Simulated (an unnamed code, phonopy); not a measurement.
# MgO (Periclase): B_T against temperature, fitted and tested on a withheld row

The database entry behind the starting cell differs from later determinations by our own check (about 0.1 % long), so it need not match the best structure at ambient conditions.

System: MgO (Periclase), 1 Mg and 1 O in the cell, space group Fm-3m. Cell as run: a = 2.980, b = 2.980, c = 2.980 Å, angles 60.0, 60.0, 60.0°, 2 atoms. From the study “Quasi-harmonic thermodynamics of MgO (Periclase, Fm-3m)”.

Method: DFT PBEsol, scalar-relativistic, plane waves, PAW (unnamed code).

Phonopy-qha, vinet fit of F(V) at each temperature.

The table, with one value held back:

| temperature (K) | B_T (GPa) |
| --- | --- |
| 100 | 152.28 |
| 150 | 151.46 |
| 200 | 150.27 |
| 250 | 148.91 |
| 300 | ? |
| 350 | 145.89 |
| 400 | 144.30 |
| 450 | 142.67 |
| 500 | 141.01 |
| 550 | 139.31 |
| 600 | 137.57 |
| 650 | 135.81 |
| 700 | 134.02 |
| 750 | 132.20 |
| 800 | 130.35 |
| 850 | 128.47 |
| 900 | 126.56 |
| 950 | 124.62 |
| 1000 | 122.65 |
| 1050 | 120.65 |
| 1100 | 118.61 |
| 1150 | 116.55 |

Choose a law, fit it, and give the withheld B_T (temperature = 300 K).

**Law.** Once most modes are excited, both the growth of the volume and the vibrations' own part of the curvature go almost in proportion to T, so B_T is close to a straight line. Only rows from 300 K up are used. In symbols, B_T = c0 + c1 τ, τ = T/100 K, with B_T in GPa.

**Fit.** Least squares on 17 rows: the means are 7.5 for τ and 131.838 for the value; the sums about the means are Sxx = 102 and Sxy = -374.305. So c1 = Sxy/Sxx = -3.6697 and c0 = 131.838 − c1 × 7.5 = 159.36.

| temperature (K) | τ | computed | fit | computed − fit |
| --- | --- | --- | --- | --- |
| 350 | 3.5 | 145.89 | 146.516 | -0.626 |
| 400 | 4 | 144.30 | 144.681 | -0.381 |
| 450 | 4.5 | 142.67 | 142.846 | -0.176 |
| 500 | 5 | 141.01 | 141.012 | -0.002 |
| 550 | 5.5 | 139.31 | 139.177 | 0.133 |
| 600 | 6 | 137.57 | 137.342 | 0.228 |
| 650 | 6.5 | 135.81 | 135.507 | 0.303 |
| 700 | 7 | 134.02 | 133.672 | 0.348 |
| 750 | 7.5 | 132.20 | 131.837 | 0.363 |
| 800 | 8 | 130.35 | 130.002 | 0.348 |
| 850 | 8.5 | 128.47 | 128.168 | 0.302 |
| 900 | 9 | 126.56 | 126.333 | 0.227 |
| 950 | 9.5 | 124.62 | 124.498 | 0.122 |
| 1000 | 10 | 122.65 | 122.663 | -0.013 |
| 1050 | 10.5 | 120.65 | 120.828 | -0.178 |
| 1100 | 11 | 118.61 | 118.993 | -0.383 |
| 1150 | 11.5 | 116.55 | 117.158 | -0.608 |

The modulus falls by 3.67 GPa for each 100 K, 2.5 % of its value at 300 K.

**Prediction.** At temperature = 300 K, τ = 3, so the law predicts 148.351 GPa. The computed value is 147.43 GPa, 0.921 below the prediction (0.6 % of it). The row lies beyond the fitted rows, so this is an extrapolation. The miss is 2.8 times the rms residual of the fit, 0.326.

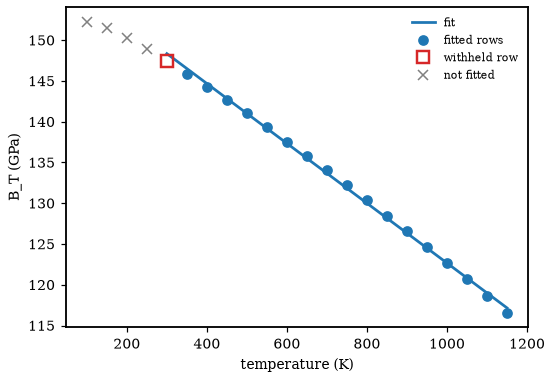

The rows, the fitted law and the withheld row.

Measured cost of this study's runs, whether or not they are used above (unnamed code, PBEsol, MgO, 2 atoms), all on 8 threads of Arm Neoverse V2, shared host:

| run | k-mesh | cutoff | q-mesh | wall time |
| --- | --- | --- | --- | --- |
| SCF | 8×8×8 | 420 eV | – | 0.31 s |
| cell relaxation | 10×10×10 | 420 eV | – | 1.1 s |
| cell relaxation | 12×12×12 | 420 eV | – | 0.85 s |
| cell relaxation | 12×12×12 | 550 eV | – | 1.2 s |
| DFPT phonons and thermal expansion | 12×12×12 | 550 eV | 4×4×4 | 5.7 min |
| DFPT phonons and thermal expansion | 20×20×20 | 487.2 eV | 4×4×4 | 24 min |

[Hosts, paths, dates, database ids (printed as entryN), source tags and the programs' standing remarks are cut or masked in the printed files.]

[A step with changed settings may run another functional than the one named; its input shows which.]

[Pressures of single members of a volume series are the stress at the run's cutoff; with an incomplete basis they can lie off −dE/dV of the same runs, and they are not shown converged.]
